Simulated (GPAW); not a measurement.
# How little is enough? Convergence of the optics of CuI (Marshite)

Numerical settings are varied one series at a time, to find where the response of CuI (Marshite) stops changing and what that costs.

Calculated with GPAW 26.7.0; DFT, PBE, plane-wave PAW (GPAW data sets), scalar-relativistic, RPA, optical limit.

The database entry behind the starting cell differs from later determinations by our own check (about 0.15 % long (mineral sample)), so it need not match the best structure at ambient conditions.

## Step 1: Set-up

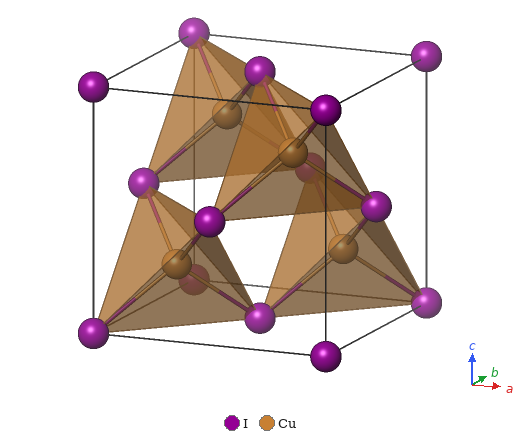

Start, viewed slightly off an axis; iodine purple, copper orange. This picture shows the conventional cell, with its axes. Bonds to atoms that aren't drawn are left out. Some periodic images of atoms are drawn too.

## Step 2: Ground state

First the ground state: is it a metal or has it a gap?

The input, gs.py:

```python
from ase import Atoms
from ase.dft.bandgap import bandgap
from gpaw import GPAW, PW, FermiDirac

atoms = Atoms(['I', 'Cu'],
              cell=[[0.000000000000, 3.031500000000, 3.031500000000],
                    [3.031500000000, 0.000000000000, 3.031500000000],
                    [3.031500000000, 3.031500000000, 0.000000000000]],
              scaled_positions=[[0.000000000000, 0.000000000000, 0.000000000000],
                                [0.750000000000, 0.750000000000, 0.750000000000]],
              pbc=[True, True, True])
atoms.calc = GPAW(mode=PW(500), xc='PBE', kpts={'size': (6, 6, 6), 'gamma': True},
                  occupations=FermiDirac(0.05), maxiter=150, txt='gs.txt')
print('energy (eV)', atoms.get_potential_energy())
print('Fermi level (eV)', atoms.calc.get_fermi_level())
print('valence electrons', atoms.calc.get_number_of_electrons())
print('gap (eV)', bandgap(atoms.calc, output=None)[0])
print('direct gap (eV)', bandgap(atoms.calc, direct=True, output=None)[0])
atoms.calc.write('gs.gpw')
```

On the command line:

```bash
OMP_NUM_THREADS=1 python gs.py
```

Numbers of over 12 decimals in the logs are rounded to 6 here.

The log of the run:

```text
__  _  _
 | _ |_)|_||  |
 |__||  | ||/\| - 26.7.0

Versions:
  Python: 3.12.14
  ASE:    3.29.0
  Numpy:  2.5.5
  Scipy:  1.18.1
  Libxc:  7.0.0

Input parameters:
  mode=PW(ecut=500.0),
  kpts=MonkhorstPack(size=(6, 6, 6), gamma=True),
  maxiter=150,
  occupations=Occupations(name='fermi-dirac', width=0.05, fixmagmom=False),
  xc=XC(name='PBE')

Diagonalizing LCAO Hamiltonian
Converting LCAO to pw mode

[...]
|          1 |         0.824 |     2.000 |
|          2 |         0.824 |     2.000 |
[...]
|         11 |         9.359 |     0.000 |
|         12 |         9.359 |     0.000 |

Gap: 1.137 eV
Transition (v -> c):
  (s=0, k=0, n=8, [0.00, 0.00, 0.00]) -> (s=0, k=0, n=9, [0.00, 0.00, 0.00])
No difference between direct/indirect transitions

--- standard output ---
energy (eV) -5.441324
Fermi level (eV) 5.073370
valence electrons 18.0
gap (eV) 1.137254
direct gap (eV) 1.137254
[key lines of the parts left out:]
Converged in 9 steps
Free energy:      -5.441324
dipole moment: (-27.537024, -27.537024, -27.537024)  # |e|*Ang
```

The job ended after 8 s (1 thread of Arm Neoverse V1, shared host; peak memory 0.15 GiB).

There is a gap, 1.14 eV on this mesh (points off the mesh can give less), so no carriers' term is needed.

## Step 3: Bands for the response

At the fixed density, many empty bands are solved on the mesh of the response, since the spectrum sums over them.

The input, nscf.py:

```python
from ase.dft.bandgap import bandgap
from gpaw import GPAW, FermiDirac

calc = GPAW('gs.gpw').fixed_density(kpts={'size': (10, 10, 10), 'gamma': True}, nbands=59, convergence={'bands': 53},
                                    occupations=FermiDirac(0.001), txt='nscf.txt')
print('gap (eV)', bandgap(calc, output=None)[0])
print('direct gap (eV)', bandgap(calc, direct=True, output=None)[0])
print('top band over the Fermi level (eV)', min(calc.get_eigenvalues(kpt=k)[52] for k in range(len(calc.get_ibz_k_points()))) - calc.get_fermi_level())
calc.write('full.gpw', mode='all')
```

On the command line:

```bash
OMP_NUM_THREADS=1 python nscf.py
```

The log of the run:

```text
Diagonalizing LCAO Hamiltonian
Converting LCAO to pw mode
convergence criteria:
- Maximum integral of absolute [eigenst]ate change: 4e-08 eV^2 / valence electron
maximum number of iterations: 150

SCF iterations
|iter     |      energy | eigst |  dens |
|iter:   1||             | +3.94 |       |
|iter:   2||             | +2.63 |       |
|iter:   3||             | +1.55 |       |
[...]
|iter:  14||             | -6.94 |       |
|iter:  15||             | -7.24 |       |
|iter:  16||             | -7.49c|       |
SCF steps: 16
  __  _  _
 | _ |_)|_||  |
 |__||  | ||/\| - 26.7.0

Versions:
  Python: 3.12.14
  ASE:    3.29.0
  Numpy:  2.5.5
  Scipy:  1.18.1
  Libxc:  7.0.0

Input parameters:
  mode=PW(ecut=500.0),
  convergence={'bands': 53},
  gpts=array([24, 24, 24]),
  kpts=MonkhorstPack(size=(10, 10, 10), gamma=True),
  maxiter=150,
  nbands=59,
  occupations=Occupations(name='fermi-dirac', width=0.001, fixmagmom=False),
  parallel={},
  xc=XC(name='PBE')

--- standard output ---
gap (eV) 1.137254
direct gap (eV) 1.137254
top band over the Fermi level (eV) 37.966101
```

Run time: 1.9 min. Hardware: 1 thread; peak memory 0.24 GiB.

## Step 4: Dielectric function, RPA

Transitions between filled and empty bands, summed over the zone, give the optical response, so mesh, band count and broadening shape it.

The induced potential is part of this response.

The input, df.py:

```python
from gpaw.response.df import DielectricFunction

df = DielectricFunction('full.gpw', frequencies={'type': 'nonlinear', 'domega0': 0.03, 'omega2': 8},
                        ecut=60,
                        eta=0.15,
                        nbands=53,
                        txt='df.txt')
for direction in ['x']:
    df.get_dielectric_function(xc='RPA', direction=direction, filename=f'df_{direction}.csv')
```

On the command line:

```bash
OMP_NUM_THREADS=1 python df.py
```

The log of the run:

```text
Using integrator: PointIntegrator
NonLinearFrequencyDescriptor(from 0.000 to 62.066 eV, 492 points)
Nonperiodic BCs:  [False False False]
Using integrator: PointIntegrator
NonLinearFrequencyDescriptor(from 0.000 to 62.066 eV, 492 points)
Nonperiodic BCs:  [False False False]

Calculating chi0 body with:
    Ground state adapter containing:
    Number of spins: 1
    Number of kpoints: 1000
    Number of irreducible kpoints: 47
    Number of completely occupied states: 9
    Number of partially occupied states: 9

    Linear response parametrization:
    q_c: [0.0, 0.0, 0.0]
[...]
Calculating chi0 optical extensions with:
    Ground state adapter containing:
    Number of spins: 1
    Number of kpoints: 1000
    Number of irreducible kpoints: 47
    Number of completely occupied states: 9
    Number of partially occupied states: 9

    Linear response parametrization:
    Number of frequency points: 492
    Planewave cutoff: 60.0
    Number of bands: 53
    Number of planewaves: 59
    Broadening (eta): 0.15
Integrating chi0 head and wings.

Symmetries of q_c:
    Direct symmetries (Uq -> q): 24
    Indirect symmetries (TUq -> q): 24
In total 48 allowed symmetries.

47 groups of equivalent kpoints. 95.3% reduction.

Integral kind: spectral function wings
```

It took 15 s on 1 thread; peak memory 0.32 GiB.

The Im ε, E ∥ x has structure finer than the step of the table below, so its rows give means over 1 eV, whole bins alone (the curve runs from 0 to 15.0 eV). Peaks (eV: height): 3.3: 4.58, 4.7: 6.90, 7.3: 7.51.

Sum at mesh points, not converged in k; values under the direct gap are tails of Lorentzian lines. The Im ε, E ∥ x by photon energy; means over each step:

| photon energy (eV) | Im ε, E ∥ x |
| --- | --- |
| 1 | 0.413 |
| 2 | 1.45 |
| 3 | 3.47 |
| 4 | 4.78 |
| 5 | 4.71 |
| 6 | 5.32 |
| 7 | 6.67 |
| 8 | 3.26 |
| 9 | 2.91 |
| 10 | 2.63 |
| 11 | 1.56 |
| 12 | 1.20 |
| 13 | 1.00 |
| 14 | 0.807 |

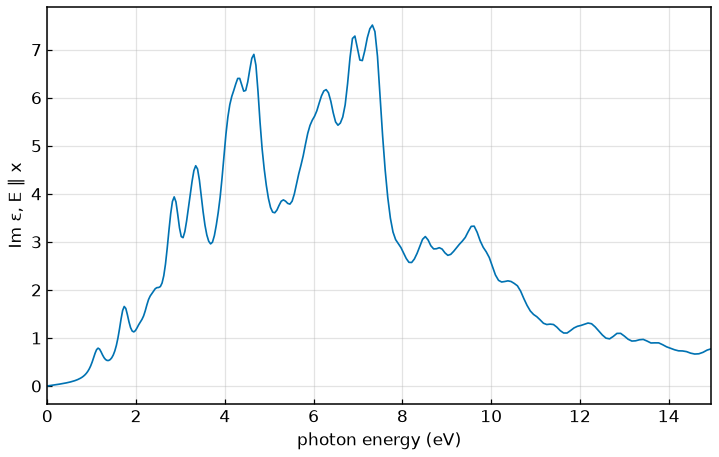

Im ε, E ∥ x against photon energy.

## Step 5: K-mesh of the sum at mesh points

A plain sum over mesh points converges slowly, because sharp features of the joint density of states are sampled at few places.

df.py: that of step 4 with these lines changed.

```diff
@@ -5,3 +5,3 @@
                         eta=0.15,
-                        nbands=53,
+                        nbands=37,
                         txt='df.txt')
```

Each run of this series follows a band step on its own mesh, and only the first axis is run.

| k-mesh of the sum at mesh points | electronic dielectric constant ε∞, mean over x, y and z (by symmetry where fewer were run) | against the last (%) | curve against the last (%) | time | memory (GiB) |
| --- | --- | --- | --- | --- | --- |
| 4×4×4 | 9.178 | +50.70 | 49.4 | 21 s | 0.3 |
| 5×5×5 | 7.487 | +22.93 | 32.2 | 25 s | 0.3 |
| 7×7×7 | 6.401 | +5.09 | 20.3 | 45 s | 0.31 |
| 10×10×10 | 6.091 | +0.00 | 0.0 | 2.1 min | 0.32 |

The curve's departure is the area between Im ε of a run and of the last, over the area under the last, as far as both reach. Times are for 1 thread of Arm Neoverse V1, shared host, the bands' step included.

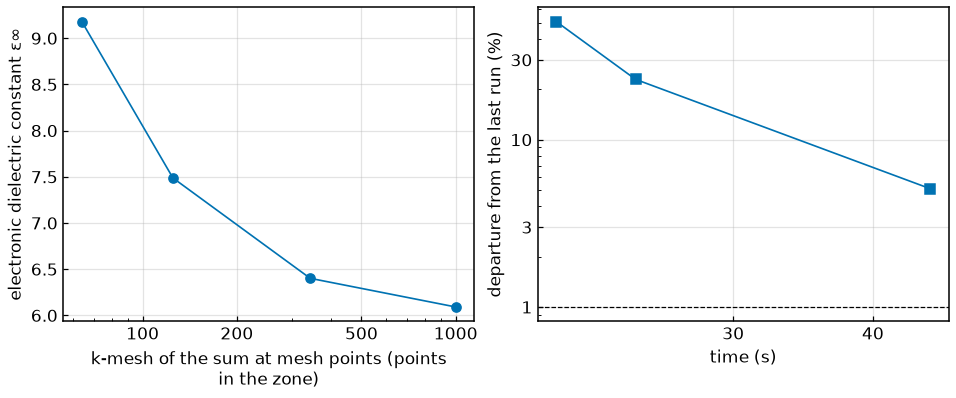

The result against the k-mesh of the sum at mesh points, and its departure from the last run against time; the dashed line marks 1 %.

The Im ε has structure finer than the step of the table below, so its rows give means over 1 eV, whole bins alone (the curve runs from 0 to 15.0 eV). Peaks (eV: height): 4×4×4 1.1: 9.49, 2.7: 12.2, 4.3: 15.1, 5.9: 10.7, 7.1: 11.1; 7×7×7 1.1: 1.90, 2.1: 3.15, 2.8: 4.94, 3.7: 5.83, 4.3: 7.24, 6.9: 8.19; 10×10×10 3.3: 4.58, 4.7: 6.90, 7.3: 7.51.

The runs together. Im ε against photon energy; means over each step:

| photon energy (eV) | 4×4×4 | 7×7×7 | 10×10×10 |
| --- | --- | --- | --- |
| 1 | 3.69 | 0.801 | 0.413 |
| 2 | 1.77 | 1.57 | 1.45 |
| 3 | 5.76 | 3.22 | 3.47 |
| 4 | 7.52 | 5.25 | 4.78 |
| 5 | 3.37 | 4.65 | 4.71 |
| 6 | 6.26 | 5.08 | 5.32 |
| 7 | 6.88 | 6.32 | 6.67 |
| 8 | 2.46 | 3.98 | 3.26 |
| 9 | 2.81 | 2.81 | 2.91 |
| 10 | 2.25 | 2.55 | 2.63 |
| 11 | 2.21 | 1.53 | 1.56 |
| 12 | 1.40 | 1.29 | 1.20 |
| 13 | 0.839 | 0.896 | 1.00 |
| 14 | 0.882 | 0.858 | 0.807 |

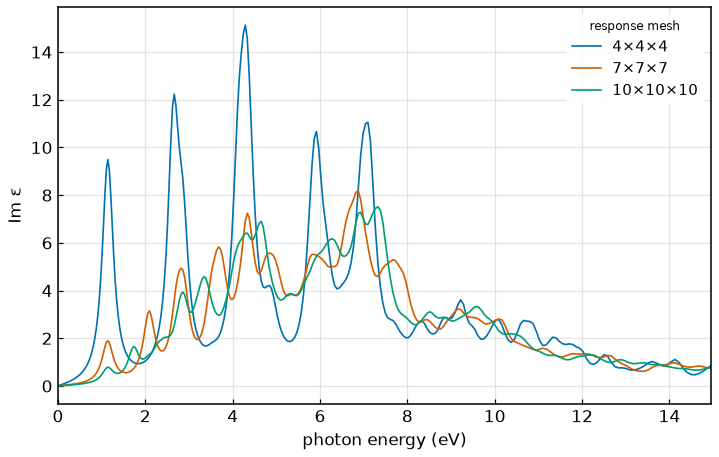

Im ε against photon energy.

The last two runs still differ by 5.1 %, so the k-mesh of the sum at mesh points isn't converged to 1 % within this series. The curve still moves by 20 % between the last two runs.

## Step 6: Number of bands

Each empty band adds transitions at higher energy and a little to the static response.

df.py: that of step 5 with these lines changed.

```diff
@@ -5,3 +5,3 @@
                         eta=0.15,
-                        nbands=37,
+                        nbands=13,
                         txt='df.txt')
```

The other runs of the series differ from it in this setting alone.

| number of bands | electronic dielectric constant ε∞, mean over x, y and z (by symmetry where fewer were run) | against the last (%) | time | memory (GiB) |
| --- | --- | --- | --- | --- |
| 13 bands | 5.884 | -3.39 | 2 min | 0.29 |
| 16 bands | 5.994 | -1.59 | 2 min | 0.3 |
| 22 bands | 6.045 | -0.76 | 2 min | 0.3 |
| 35 bands | 6.078 | -0.21 | 2.1 min | 0.31 |
| 53 bands | 6.091 | +0.00 | 2.1 min | 0.32 |

Times are for 1 thread of Arm Neoverse V1, shared host, the bands' step included.

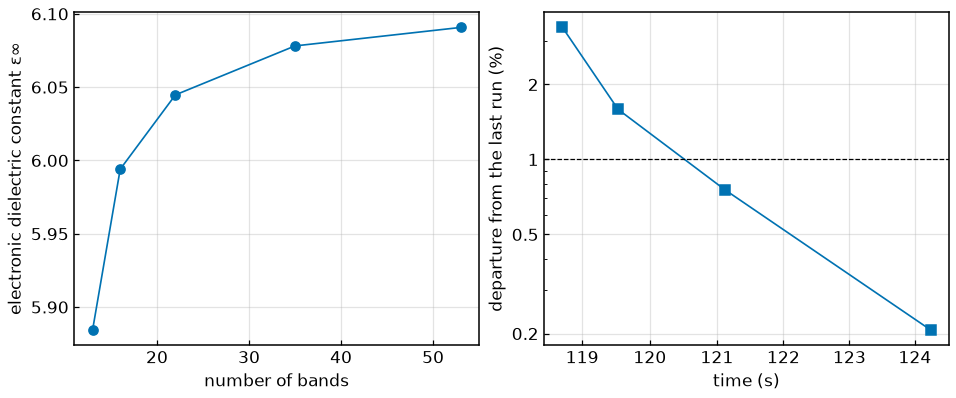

The result against the number of bands, and its departure from the last run against time; the dashed line marks 1 %.

The Im ε has structure finer than the step of the table below, so its rows give means over 0.25 eV, whole bins alone (the curve runs from 0 to 5.08 eV). Peaks (eV: height): 13 bands 2.859: 3.90, 3.343: 4.55, 4.654: 6.86; 22 bands 2.859: 3.93, 3.343: 4.57, 4.654: 6.87; 53 bands 2.859: 3.94, 3.343: 4.58, 4.654: 6.90.

The runs together. The Im ε by photon energy; means over each step:

| photon energy (eV) | 13 bands | 22 bands | 53 bands |
| --- | --- | --- | --- |
| 0.25 | 0.0344 | 0.0346 | 0.0347 |
| 0.50 | 0.0796 | 0.0800 | 0.0801 |
| 0.75 | 0.169 | 0.170 | 0.170 |
| 1.00 | 0.491 | 0.493 | 0.493 |
| 1.25 | 0.645 | 0.647 | 0.648 |
| 1.50 | 0.732 | 0.736 | 0.737 |
| 1.75 | 1.45 | 1.46 | 1.46 |
| 2.00 | 1.21 | 1.21 | 1.22 |
| 2.25 | 1.67 | 1.68 | 1.69 |
| 2.50 | 2.05 | 2.06 | 2.07 |
| 2.75 | 3.22 | 3.24 | 3.25 |
| 3.00 | 3.34 | 3.36 | 3.37 |
| 3.25 | 4.07 | 4.09 | 4.10 |
| 3.50 | 3.73 | 3.74 | 3.75 |
| 3.75 | 3.18 | 3.20 | 3.21 |
| 4.00 | 4.88 | 4.91 | 4.94 |
| 4.25 | 6.17 | 6.21 | 6.23 |
| 4.50 | 6.32 | 6.36 | 6.39 |
| 4.75 | 5.94 | 5.94 | 5.96 |

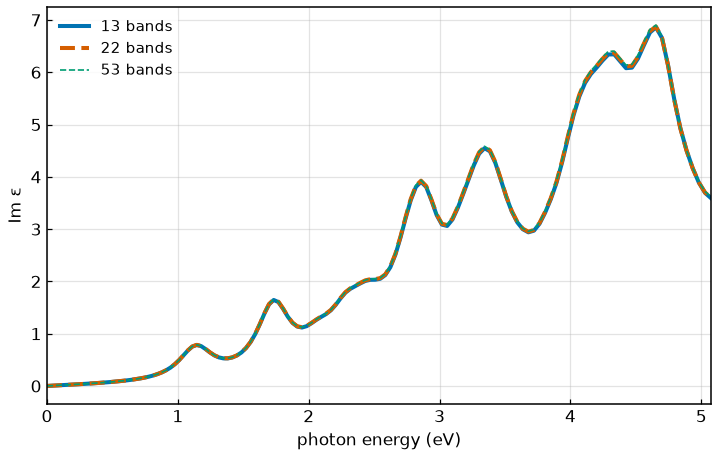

Im ε against photon energy.

From 22 bands on, the result stays within 1 % of the last run, at 94 % of its time.

## Step 7: Local-field cutoff

This series holds local fields. The dielectric matrix grows with this cutoff, and its cost grows faster.

The input, df.py:

```python
from gpaw.response.df import DielectricFunction

df = DielectricFunction('full.gpw', frequencies={'type': 'nonlinear', 'domega0': 0.03, 'omega2': 8},
                        ecut=10,
                        eta=0.15,
                        nbands=53,
                        txt='df.txt')
for direction in ['x']:
    df.get_dielectric_function(xc='RPA', direction=direction, filename=f'df_{direction}.csv')
```

The other runs of the series differ from it in this setting alone.

| local-field cutoff | electronic dielectric constant ε∞, mean over x, y and z (by symmetry where fewer were run) | against the last (%) | curve against the last (%) | time | memory (GiB) |
| --- | --- | --- | --- | --- | --- |
| 10 eV | 6.722 | +10.87 | 19.0 | 2.1 min | 0.25 |
| 20 eV | 6.137 | +1.22 | 4.6 | 2.1 min | 0.26 |
| 40 eV | 6.123 | +0.99 | 3.4 | 2.1 min | 0.26 |
| 60 eV | 6.091 | +0.46 | 0.8 | 2.1 min | 0.32 |
| 100 eV | 6.072 | +0.15 | 0.2 | 2.2 min | 0.67 |
| 150 eV | 6.063 | +0.00 | 0.0 | 2.5 min | 1.7 |

Times are for 1 thread of Arm Neoverse V1, shared host, the bands' step included.

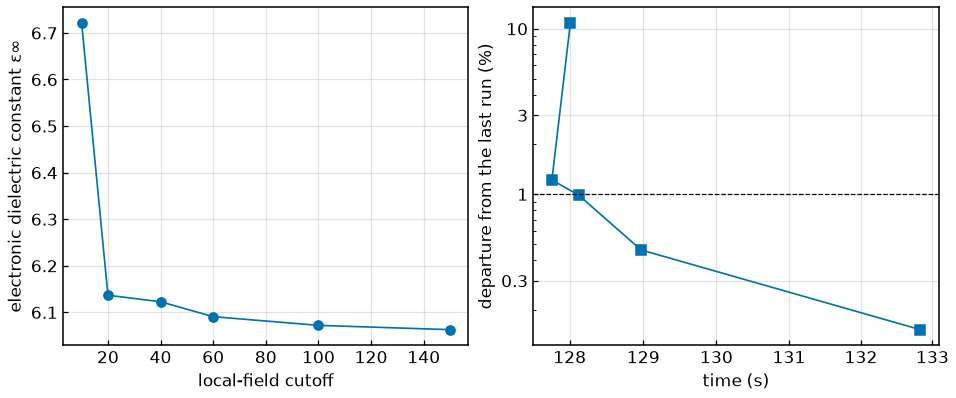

The result against the local-field cutoff, and its departure from the last run against time; the dashed line marks 1 %.

The Im ε has structure finer than the step of the table below, so its rows give means over 1 eV, whole bins alone (the curve runs from 0 to 15.0 eV). Peaks (eV: height): 10 eV 3.3: 4.56, 4.7: 7.83, 6.9: 9.93; 60 eV 3.3: 4.58, 4.7: 6.90, 7.3: 7.51; 150 eV 3.3: 4.51, 4.7: 6.96, 7.3: 7.50.

The runs together. The Im ε by photon energy; means over each step:

| photon energy (eV) | 10 eV | 60 eV | 150 eV |
| --- | --- | --- | --- |
| 1 | 0.410 | 0.413 | 0.409 |
| 2 | 1.44 | 1.45 | 1.43 |
| 3 | 3.47 | 3.47 | 3.40 |
| 4 | 5.16 | 4.78 | 4.75 |
| 5 | 5.74 | 4.71 | 4.75 |
| 6 | 7.58 | 5.32 | 5.29 |
| 7 | 8.30 | 6.67 | 6.62 |
| 8 | 3.76 | 3.26 | 3.28 |
| 9 | 3.88 | 2.91 | 2.91 |
| 10 | 2.47 | 2.63 | 2.64 |
| 11 | 1.39 | 1.56 | 1.56 |
| 12 | 1.21 | 1.20 | 1.20 |
| 13 | 0.988 | 1.00 | 1.000 |
| 14 | 0.814 | 0.807 | 0.805 |

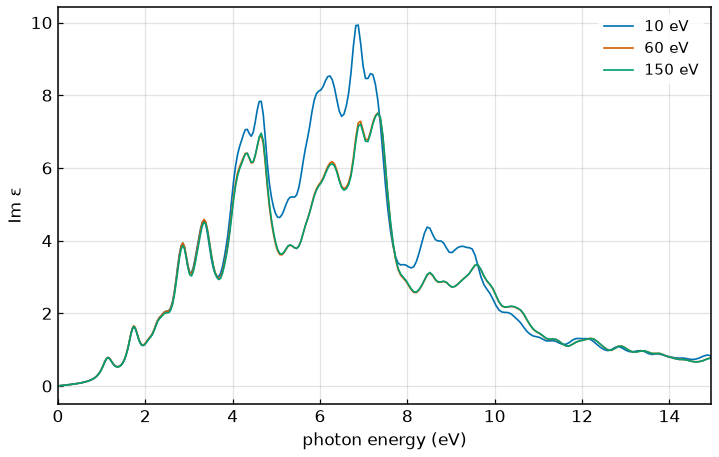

Im ε against photon energy.

From 40 eV on, the result stays within 1 % of the last run, at 86 % of its time. The whole curve is within 5 % from 20 eV on. The first run holds no local fields at all, since the cutoff lies under the shortest reciprocal vector.

## Step 8: What came out

```yaml
k_mesh_of_the_sum_at_mesh_points: not converged (6.091, 2.1 min)
number_of_bands: 22 bands (6.045, 2 min)
local_field_cutoff: 40 eV (6.123, 2.1 min)
```

Settings that hold the static response within 1 %: local-field cutoff: 40 eV; number of bands: 22 bands. Not converged here: k-mesh of the sum at mesh points. The static response is most sensitive to the k-mesh of the sum at mesh points, where the cheapest run is off by 50.7 %. For the whole curve within 5 %: local-field cutoff: 20 eV. Converging each setting alone doesn't prove that they hold together. Convergence concerns the numerics only. Excitons and phonon-assisted transitions are missing; PBE gaps are as a rule too small, which pulls the onset down and ε∞ up. Spin-orbit coupling is left out although heavy atoms are present. In this version of GPAW the matrix elements of the optical limit are incomplete, which can lower ε − 1 by up to a tenth where first-row anions or d states rule, and shift it by more in d metals. In the base run the sum runs over mesh points 0.18 Å⁻¹ apart with no interpolation, so peaks are partly noise of the mesh; over so small a direct gap single mesh points weigh heavily, so ε∞, n and their changes from run to run can be far off.

[Machine, clock and banner lines and Python warnings are left out of the logs.]

[Logs are printed without paths, hosts, clocks, repeated set-up lines and the standing remarks that a program may print on its own settings, such as how far it seeks lower states.]

[Hosts, paths, dates, database ids (printed as entryN), source tags and the programs' standing remarks are cut or masked in the printed files.]
